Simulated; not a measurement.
**TiPd: a line through an energy map**

How does the energy of TiPd (Pm-3m, No. 221; 2 atoms in the cell) vary with normal strain along x, at amplitude of mode 4 (175 cm⁻¹) = −0.166 Å?

Program: an electronic-structure code. Level of theory: DFT PBEsol, scalar-relativistic, plane waves, PAW. These are calculated values, not measurements.

12 further runs of the same task are left out: 1 that didn't finish, 11 set aside as unsound or not needed.

### 1 The system as given

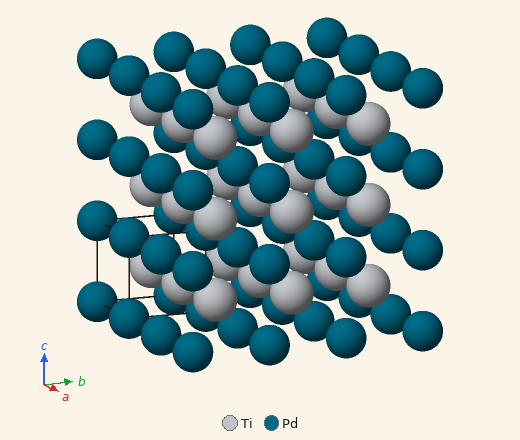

Start, viewed slightly off an axis; titanium light grey, palladium blue. 3×3×3 cells are drawn. Atoms on the faces are drawn again on the opposite ones.

As a file:

```
CELL_PARAMETERS angstrom
3.13187 0.00000 0.00000
0.00000 3.13187 0.00000
0.00000 0.00000 3.13187
ATOMIC_POSITIONS crystal
Ti 0.50000 0.50000 0.50000
Pd 0.00000 0.00000 0.00000
```

It is the result of an earlier relaxation at this level (volume 15.36 Å³/atom; gap on the mesh: none (metal)).

### 2 Plan of the line

The energy is mapped over a normal mode and a strain (zone-centre modes of the cell shown) (x along [1 0 0], y along [0 1 0], z along [0 0 1] of the conventional cell).

The axes are (1) amplitude of mode 4 (175 cm⁻¹), largest displacement in the unstrained cell: 11 values from −0.277 Å; (2) normal strain along x: 7 values from −7.00 %.

Nothing else is relaxed (the pattern is fixed in fractional coordinates). Energies count from the relaxed high-symmetry cell. Points are written as (first, second).

The modes come from a phonon run on the reference cell, made beforehand.

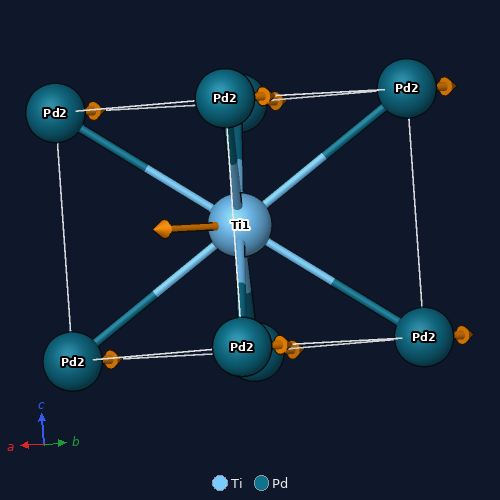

The reference structure; orange arrows give the pattern of the mode.

The patterns, per unit of each coordinate (Å):

| atom | x1 | y1 | z1 |
| --- | --- | --- | --- |
| Ti1 | 1.000 | 0.000 | 0.000 |
| Pd2 | -0.450 | 0.000 | 0.000 |

### 3 Grid point (−0.166 Å, −4.67 %)

input.yaml reads:

```yaml
crystal:
  lattice:
    - [2.985615053, 0.0, 0.0]
    - [0.0, 3.1318735477, 0.0]
    - [0.0, 0.0, 3.1318735477]
  atoms:
    - { symbol: Ti, position: [0.4469327233, 0.5, 0.5] }
    - { symbol: Pd, position: [0.023869304, 0.0, 0.0] }
basis:
  ecutwfc: 520.0
kpoints:
  mp_grid: { grid: [14, 14, 14] }
hamiltonian:
  xc: pbesol
scf:
  occupations: { method: gaussian, width: 0.15 }
output:
  forces: true
  stress: true
  eigenvalues: true
```

Command:

```
$ dft run input.yaml --threads 1 --pin off --max-ram 2048MiB --backend cpu --events-out ev --progress --plain --runs-dir out
```

Output, cut to the lines that bear on the results:

```text
Warning: RAYON_NUM_THREADS=1 ignored (pool sized by the plan → 1); use --threads N
[...]
Pseudopotentials: kind: paw
Pseudopotential: Ti, paw, valence charge 12, recommended cutoff 420 eV (normal), Ti.paw
Pseudopotential: Pd, paw, valence charge 18, recommended cutoff 420 eV (normal), Pd.paw
Functional definition: PBEsol
[...]
Crystal: 2 atoms, lattice volume = 29.285 Å³
Basis set: ecut = 520 eV, 775 PW (Γ), exchange–correlation on 48×48×48 points (8 copies of the dense FFT grid, shifted against one another)
Bands: 19, of which v1, the nominal top of the filled ones, is band 15 counted from 1 (14 counted from 0)
Symmetry: 8 space group operations
Space group: P4mm (ITA 99), of the structure as read, at distance tolerance 3.1e-5 Å
k-points: 288 of 2744 (time reversal used)
[...]
SCF iter   1: F=—  HF=-9381.383797 eV  |F-HF|=—  |Δ(HF+E_count)|=         —  Δρ=9.98e-3  dr2=2.81e-2  ethr=1.77e-3  ⟨swp⟩=5.0  Hψ=22632  notcnv=0
[...]
SCF iter   6: F=-9381.377923 eV  HF=-9381.377923 eV  |F-HF|=6.36e-9  |Δ(HF+E_count)|=   3.61e-8  Δρ=5.48e-6  dr2=8.28e-9  ethr=3.33e-10  ⟨swp⟩=5.0  Hψ=21354  notcnv=0
[...]
SCF converged after 6 iterations
Free energy (F): -9381.377923 eV
[...]
E sigma→0 (E₀):  -9381.361320 eV
Entropy (-TS):   -0.033206 eV (-16.603 meV/atom)
Fermi energy:    18.855359 eV
[...]
--- Forces (eV/Å), atoms counted from 1 ---
  atom   1  Ti     0.99493329     0.00000000     0.00000000
  atom   2  Pd    -0.99485575     0.00000000     0.00000000
[...]
--- Stress (GPa, compression-positive) ---
        8.077805      -0.000000       0.000000
       -0.000000      13.471879       0.000000
        0.000000       0.000000      13.471879
  P = ⅓ Tr σ = 11.6739 GPa (116.739 kbar)
--- Band table (eV; the first three rows and the last of 288) ---
  k-point 0: bands = ["-66.5446", "-38.1812", "-32.2900", "-32.2900", "-32.2109", "-14.4856", "-14.4856", "-14.3546", "11.0599", "12.9209", "13.1821", "15.1702", "15.6571", "15.6571", "18.9229", "19.6502", "21.2327", "21.2327", "21.4105"]
[...]
```

Wall time 13 s (1 thread of Arm Neoverse V2, shared host); peak memory 0.49 GiB.

That is 148 meV from the zero.

### 4 The run at (−0.166 Å, −2.33 %)

input.yaml: that of step 3 with these lines changed.

```diff
@@ -2,3 +2,3 @@
   lattice:
-    - [2.985615053, 0.0, 0.0]
+    - [3.058900894, 0.0, 0.0]
     - [0.0, 3.1318735477, 0.0]
@@ -20 +20,5 @@
   eigenvalues: true
+  write_density: true
+  write_potential: true
+  elf: true
+  volumetric_format: npy
```

Command:

```
$ dft run input.yaml --threads 1 --pin off --max-ram 2048MiB --backend cpu --events-out ev --progress --plain --runs-dir out
```

Output, cut to the lines that bear on the results:

```text
Warning: RAYON_NUM_THREADS=1 ignored (pool sized by the plan → 1); use --threads N
[...]
[... 4 set-up lines as earlier in the session ...]
[...]
Crystal: 2 atoms, lattice volume = 30.004 Å³
Basis set: ecut = 520 eV, 791 PW (Γ), exchange–correlation on 48×48×48 points (8 copies of the dense FFT grid, shifted against one another)
Bands: 19, of which v1, the nominal top of the filled ones, is band 15 counted from 1 (14 counted from 0)
[... 2 set-up lines as earlier in the session ...]
k-points: 288 of 2744 (time reversal used)
[...]
SCF iter   1: F=—  HF=-9381.411968 eV  |F-HF|=—  |Δ(HF+E_count)|=         —  Δρ=9.71e-3  dr2=2.68e-2  ethr=1.77e-3  ⟨swp⟩=5.0  Hψ=22631  notcnv=0
[...]
SCF iter   6: F=-9381.406089 eV  HF=-9381.406089 eV  |F-HF|=3.39e-9  |Δ(HF+E_count)|=   2.51e-8  Δρ=4.80e-6  dr2=5.92e-9  ethr=3.33e-10  ⟨swp⟩=8.0  Hψ=33346  notcnv=0
[...]
SCF converged after 6 iterations
Free energy (F): -9381.406089 eV
[...]
E sigma→0 (E₀):  -9381.387983 eV
Entropy (-TS):   -0.036212 eV (-18.106 meV/atom)
Fermi energy:    18.308111 eV
[...]
--- Forces (eV/Å), atoms counted from 1 ---
  atom   1  Ti     0.93693120     0.00000000    -0.00000000
  atom   2  Pd    -0.93688376     0.00000000     0.00000000
[...]
--- Stress (GPa, compression-positive) ---
        4.472137       0.000000      -0.000000
        0.000000       8.315949       0.000000
       -0.000000       0.000000       8.315949
  P = ⅓ Tr σ = 7.0347 GPa (70.347 kbar)
--- Band table (eV; the first three rows and the last of 288) ---
  k-point 0: bands = ["-67.0121", "-38.7843", "-32.7533", "-32.7533", "-32.6874", "-15.0731", "-15.0731", "-14.9980", "10.6360", "12.5578", "12.8009", "14.7961", "15.1325", "15.1325", "18.4527", "18.9968", "20.5854", "20.5854", "20.7712"]
[...]
```

It took 18 s on 1 thread of Arm Neoverse V2, shared host; peak memory 0.48 GiB.

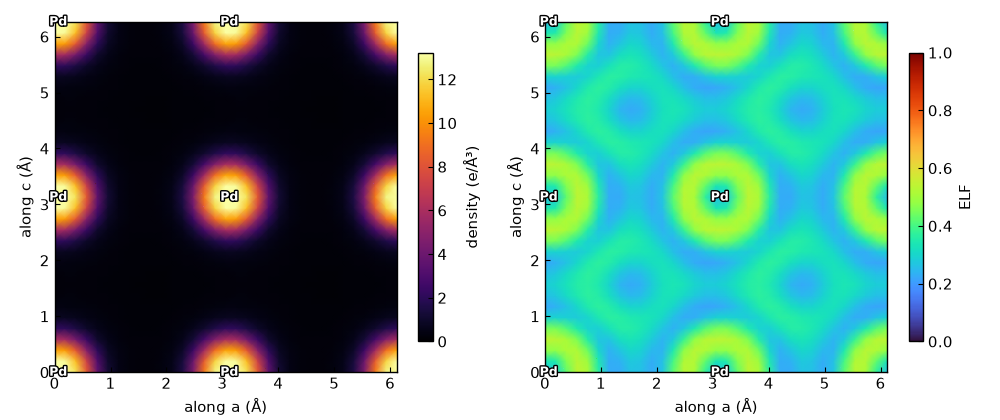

Density (left) and ELF (right) in a lattice plane of the grid's cell (edges 3.06 and 3.13 Å, at 0.000 of the third edge), which holds Pd. Only atoms in the plane are labelled. Both are smooth fields of the valence electrons: close to the nuclei they are not physical.

Energy on the map's scale: 120 meV.

### 5 Point (−0.166 Å, 0.00 %)

input.yaml: that of step 4 with these lines changed.

```diff
@@ -2,3 +2,3 @@
   lattice:
-    - [3.058900894, 0.0, 0.0]
+    - [3.1318735477, 0.0, 0.0]
     - [0.0, 3.1318735477, 0.0]
```

Command:

```
$ dft run input.yaml --threads 1 --pin off --max-ram 2048MiB --backend cpu --events-out ev --progress --plain --runs-dir out
```

Output, cut to the lines that bear on the results:

```text
Warning: RAYON_NUM_THREADS=1 ignored (pool sized by the plan → 1); use --threads N
[...]
[... 4 set-up lines as earlier in the session ...]
[...]
Crystal: 2 atoms, lattice volume = 30.719 Å³
Basis set: ecut = 520 eV, 799 PW (Γ), exchange–correlation on 48×48×48 points (8 copies of the dense FFT grid, shifted against one another)
Bands: 19, of which v1, the nominal top of the filled ones, is band 15 counted from 1 (14 counted from 0)
[... 2 set-up lines as earlier in the session ...]
k-points: 288 of 2744 (time reversal used)
[...]
SCF iter   1: F=—  HF=-9381.424921 eV  |F-HF|=—  |Δ(HF+E_count)|=         —  Δρ=9.63e-3  dr2=2.71e-2  ethr=1.77e-3  ⟨swp⟩=4.9  Hψ=22381  notcnv=0
[...]
SCF iter   6: F=-9381.418985 eV  HF=-9381.418985 eV  |F-HF|=1.83e-9  |Δ(HF+E_count)|=   6.30e-9  Δρ=4.56e-6  dr2=5.07e-9  ethr=3.33e-10  ⟨swp⟩=7.2  Hψ=30258  notcnv=0
[...]
SCF converged after 6 iterations
Free energy (F): -9381.418985 eV
[...]
E sigma→0 (E₀):  -9381.398997 eV
Entropy (-TS):   -0.039976 eV (-19.988 meV/atom)
Fermi energy:    17.783799 eV
[...]
--- Forces (eV/Å), atoms counted from 1 ---
  atom   1  Ti     0.87549978     0.00000000     0.00000000
  atom   2  Pd    -0.87552408     0.00000000     0.00000000
[...]
--- Stress (GPa, compression-positive) ---
        1.429474       0.000000       0.000000
       -0.000000       3.630661       0.000000
        0.000000       0.000000       3.630661
  P = ⅓ Tr σ = 2.8969 GPa (28.969 kbar)
--- Band table (eV; the first three rows and the last of 288) ---
  k-point 0: bands = ["-67.4601", "-39.3541", "-33.1971", "-33.1971", "-33.1423", "-15.6296", "-15.6296", "-15.5985", "10.2356", "12.2094", "12.4326", "14.4353", "14.6399", "14.6399", "17.9947", "18.3754", "19.9787", "19.9787", "20.1677"]
[...]
```

It took 18 s on 1 thread of Arm Neoverse V2, shared host; peak memory 0.48 GiB.

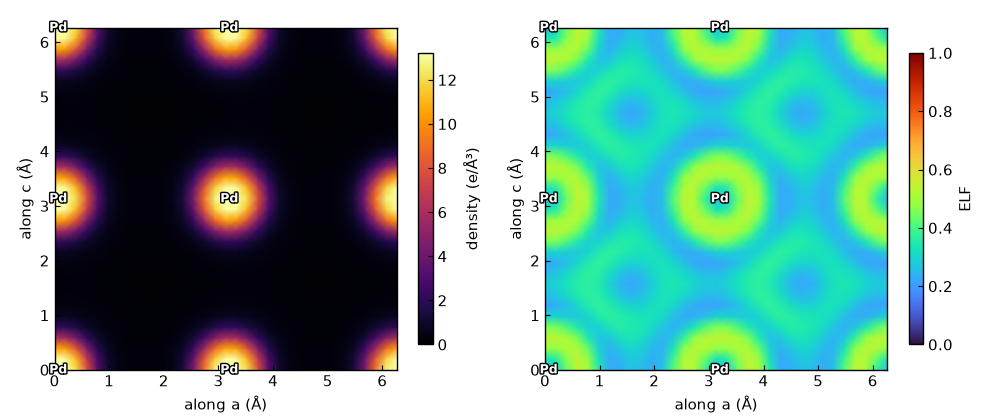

Density (left) and ELF (right) in a lattice plane of the grid's cell (edges 3.13 and 3.13 Å, at 0.000 of the third edge), which holds Pd. Only atoms in the plane are labelled. Both are smooth fields of the valence electrons: close to the nuclei they are not physical.

Energy on the map's scale: 107 meV.

### 6 The run at (−0.166 Å, 2.33 %)

input.yaml: that of step 5 with these lines changed.

```diff
@@ -2,3 +2,3 @@
   lattice:
-    - [3.1318735477, 0.0, 0.0]
+    - [3.2048462014, 0.0, 0.0]
     - [0.0, 3.1318735477, 0.0]
@@ -20,5 +20 @@
   eigenvalues: true
-  write_density: true
-  write_potential: true
-  elf: true
-  volumetric_format: npy
```

Command:

```
$ dft run input.yaml --threads 1 --pin off --max-ram 2048MiB --backend cpu --events-out ev --progress --plain --runs-dir out
```

Output, cut to the lines that bear on the results:

```text
Warning: RAYON_NUM_THREADS=1 ignored (pool sized by the plan → 1); use --threads N
[...]
[... 4 set-up lines as earlier in the session ...]
[...]
Crystal: 2 atoms, lattice volume = 31.435 Å³
Basis set: ecut = 520 eV, 855 PW (Γ), exchange–correlation on 48×48×48 points (8 copies of the dense FFT grid, shifted against one another)
Bands: 19, of which v1, the nominal top of the filled ones, is band 15 counted from 1 (14 counted from 0)
[... 1 set-up line as earlier in the session ...]
Space group: P4mm (ITA 99), of the structure as read, at distance tolerance 3.2e-5 Å
k-points: 288 of 2744 (time reversal used)
[...]
SCF iter   1: F=—  HF=-9381.425483 eV  |F-HF|=—  |Δ(HF+E_count)|=         —  Δρ=9.61e-3  dr2=2.76e-2  ethr=1.77e-3  ⟨swp⟩=4.9  Hψ=22377  notcnv=0
[...]
SCF iter   6: F=-9381.419369 eV  HF=-9381.419369 eV  |F-HF|=5.15e-9  |Δ(HF+E_count)|=   5.51e-9  Δρ=4.96e-6  dr2=8.44e-9  ethr=2.91e-10  ⟨swp⟩=2.0  Hψ=19634  notcnv=0
[...]
SCF converged after 6 iterations
Free energy (F): -9381.419369 eV
[...]
E sigma→0 (E₀):  -9381.399208 eV
Entropy (-TS):   -0.040323 eV (-20.162 meV/atom)
Fermi energy:    17.278421 eV
[...]
--- Forces (eV/Å), atoms counted from 1 ---
  atom   1  Ti     0.81398666     0.00000000     0.00000000
  atom   2  Pd    -0.81417620     0.00000000     0.00000000
[...]
--- Stress (GPa, compression-positive) ---
       -1.265773       0.000000       0.000000
        0.000000      -0.609133       0.000000
        0.000000       0.000000      -0.609133
  P = ⅓ Tr σ = -0.8280 GPa (-8.280 kbar)
--- Band table (eV; the first three rows and the last of 288) ---
  k-point 0: bands = ["-67.8892", "-39.8976", "-33.6222", "-33.6222", "-33.5767", "-16.1651", "-16.1620", "-16.1620", "9.8552", "11.8740", "12.0768", "14.0869", "14.1759", "14.1759", "17.5453", "17.7807", "19.4045", "19.4045", "19.5932"]
[...]
```

Wall time 13 s (1 thread of Arm Neoverse V2, shared host); peak memory 0.5 GiB.

On the map this point reads 107 meV.

### 7 Grid point (−0.166 Å, 4.67 %)

input.yaml: that of step 6 with these lines changed.

```diff
@@ -2,3 +2,3 @@
   lattice:
-    - [3.2048462014, 0.0, 0.0]
+    - [3.2781320424, 0.0, 0.0]
     - [0.0, 3.1318735477, 0.0]
```

Command:

```
$ dft run input.yaml --threads 1 --pin off --max-ram 2048MiB --backend cpu --events-out ev --progress --plain --runs-dir out
```

Output, cut to the lines that bear on the results:

```text
Warning: RAYON_NUM_THREADS=1 ignored (pool sized by the plan → 1); use --threads N
[...]
[... 4 set-up lines as earlier in the session ...]
[...]
Crystal: 2 atoms, lattice volume = 32.154 Å³
Basis set: ecut = 520 eV, 865 PW (Γ), exchange–correlation on 50×48×48 points (8 copies of the dense FFT grid, shifted against one another)
Bands: 19, of which v1, the nominal top of the filled ones, is band 15 counted from 1 (14 counted from 0)
[... 2 set-up lines as earlier in the session ...]
k-points: 288 of 2744 (time reversal used)
[...]
SCF iter   1: F=—  HF=-9381.413644 eV  |F-HF|=—  |Δ(HF+E_count)|=         —  Δρ=9.62e-3  dr2=2.86e-2  ethr=1.77e-3  ⟨swp⟩=4.9  Hψ=22138  notcnv=0
[...]
SCF iter   6: F=-9381.407388 eV  HF=-9381.407388 eV  |F-HF|=5.61e-9  |Δ(HF+E_count)|=   1.49e-8  Δρ=5.35e-6  dr2=9.84e-9  ethr=3.33e-10  ⟨swp⟩=4.1  Hψ=17722  notcnv=0
[...]
SCF converged after 6 iterations
Free energy (F): -9381.407388 eV
[...]
E sigma→0 (E₀):  -9381.387889 eV
Entropy (-TS):   -0.038998 eV (-19.499 meV/atom)
Fermi energy:    16.792757 eV
[...]
--- Forces (eV/Å), atoms counted from 1 ---
  atom   1  Ti     0.74946773     0.00000000     0.00000000
  atom   2  Pd    -0.74965612     0.00000000     0.00000000
[...]
--- Stress (GPa, compression-positive) ---
       -4.087654       0.000000       0.000000
        0.000000      -4.258175       0.000000
        0.000000       0.000000      -4.258175
  P = ⅓ Tr σ = -4.2013 GPa (-42.013 kbar)
--- Band table (eV; the first three rows and the last of 288) ---
  k-point 0: bands = ["-68.3035", "-40.4154", "-34.0316", "-34.0316", "-33.9973", "-16.7000", "-16.6704", "-16.6704", "9.4919", "11.5503", "11.7296", "13.7348", "13.7348", "13.7494", "17.1035", "17.2109", "18.8599", "18.8599", "19.0463"]
[...]
```

It took 14 s on 1 thread of Arm Neoverse V2, shared host; peak memory 0.5 GiB.

That is 119 meV from the zero.

### 8 What came out

| normal strain along x (%) | step | energy (meV) | slope (meV per %) | pressure (GPa) | largest force on an atom (eV/Å) |
| --- | --- | --- | --- | --- | --- |
| −7.00 | – | 192 | −22.0 | 16.8 | 1.05 |
| −4.67 | 3 | 148 | −15.5 | 11.7 | 0.99 |
| −2.33 | 4 | 120 | −8.6 | 7.0 | 0.94 |
| 0.00 | 5 | 107 | −2.7 | 2.9 | 0.88 |
| 2.33 | 6 | 107 | 2.4 | −0.8 | 0.81 |
| 4.67 | 7 | 119 | 7.8 | −4.2 | 0.75 |
| 7.00 | – | 143 | 13.2 | −7.2 | 0.68 |

Energies count from the relaxed high-symmetry cell. Rows without a step come from runs not printed here or follow by symmetry. Slopes come from the forces (and the stress, where the cell changes), not from differences of energies.

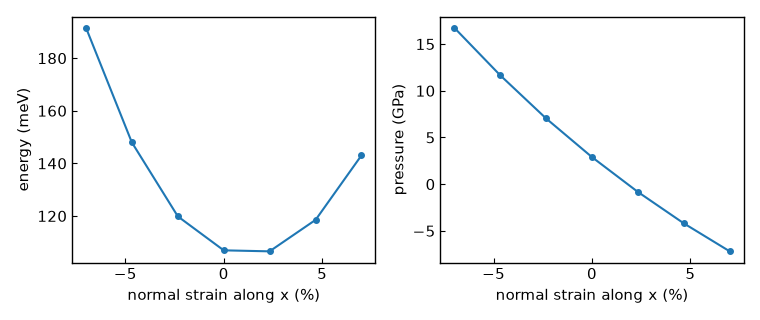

Energy and pressure along the line.

In words: Along the line the energy is lowest at 2.33 %, 107 meV from the zero. A fit to energies and slopes at the lowest point and its two neighbours puts the minimum at 1.238 %, with a curvature of about 2.2 meV per %². The highest point computed, at −7.00 %, lies 85 meV above the lowest. This is one cut through a surface in two coordinates; the map's lowest point lies off it.
